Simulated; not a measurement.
# V_N in GaN: formation energy and charge states

An N vacancy (V_N) in GaN (P6₃mc), in a supercell of 72 atoms. The total energies were computed with r²SCAN. Zero on the horizontal axis is the valence edge.

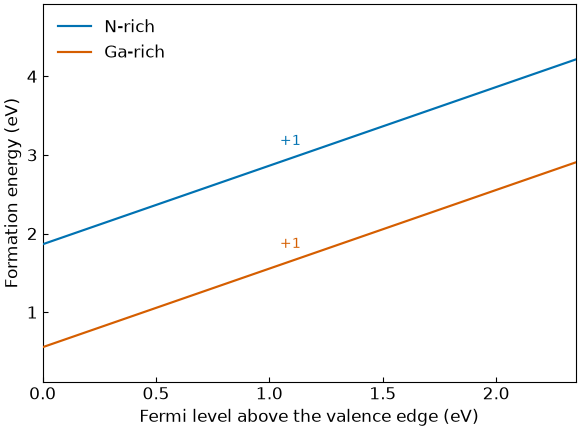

Of the charge states that were run, from +3 to −1, +1 is the lowest for every Fermi level in the gap, so no transition level lies there. Going from N-rich to Ga-rich conditions lowers all formation energies by 1.31 eV and leaves the transition levels where they are. Each limit is set by that element alone; where another compound of these elements is stable, the true range is narrower. Charge states from +3 to −1 were run. The corrections for finite cell size reach 1.30 eV. The gap is 2.35 eV in r²SCAN, as a rule still less than the measured one.

Measured cost of this study's runs, whether or not they are used above, on shared hosts:

| run | level | formula | atoms | charge | k-mesh | cutoff | hardware | runs | wall time |
| --- | --- | --- | --- | --- | --- | --- | --- | --- | --- |
| cell relaxation | r2SCAN | GaN | 4 | 0 | 10×10×6 | 500 eV | 32 threads of Arm Neoverse V2 | 1 | 2.3 s |
| relaxation of atoms | r2SCAN | GaN | 72 | 0 | 1×1×1 | 500 eV | 1 × NVIDIA GB200 (shared by up to 2 runs) with 32 threads of Arm Neoverse V2 | 2 | 2.3 to 4.4 s each |
| SCF | r2SCAN | GaN | 4 | 0 | 10×10×6 | 500 eV | 32 threads of Arm Neoverse V2 | 1 | 0.66 s |
| SCF | r2SCAN | GaN | 72 | 0 | 1×1×1 | 500 eV | 1 × NVIDIA GB200 (shared by up to 2 runs) with 32 threads of Arm Neoverse V2 | 2 | 1.2 to 1.5 s each |
| relaxation of atoms | r2SCAN | Ga36N35 | 71 | -1 to +3 | 1×1×1 | 500 eV | 1 × NVIDIA GB200 (shared by up to 2 runs) with 32 threads of Arm Neoverse V2 | 3 | 5.8 to 8.3 s each |
| relaxation of atoms | r2SCAN, spin-polarised | Ga36N35 | 71 | 0 to +2 | 1×1×1 | 500 eV | 1 × NVIDIA GB200 (shared by up to 2 runs) with 32 threads of Arm Neoverse V2 | 2 | 8.7 to 11 s each |
| relaxation of atoms | r2SCAN | GaN | 4 | 0 | 3×3×2 | 500 eV | 32 threads of Arm Neoverse V2 | 1 | 0.86 s |
| SCF, from a saved state | r2SCAN | Ga36N35 | 71 | -1 to +3 | 2×2×2 | 500 eV | 1 × NVIDIA GB200 (shared by up to 2 runs) with 32 threads of Arm Neoverse V2 | 3 | 3.1 s each |
| SCF and fields at the nuclei, from a saved state | r2SCAN, spin-polarised | Ga36N35 | 71 | 0 to +2 | 2×2×2 | 500 eV | 1 × NVIDIA GB200 (shared by up to 2 runs) with 32 threads of Arm Neoverse V2 | 2 | 8.1 to 8.4 s each |
| SCF and bands | r2SCAN | GaN | 4 | 0 | 6×6×4 | 500 eV | 32 threads of Arm Neoverse V2 | 1 | 1.1 s |
| place-levels (post-processing) | r2SCAN | Ga36N35 | 71 | 0 | – | – | 32 threads of Arm Neoverse V2 | 1 | 0.28 s |

Each time is that of one step. Some steps read the files of earlier runs, which need not all be listed here.
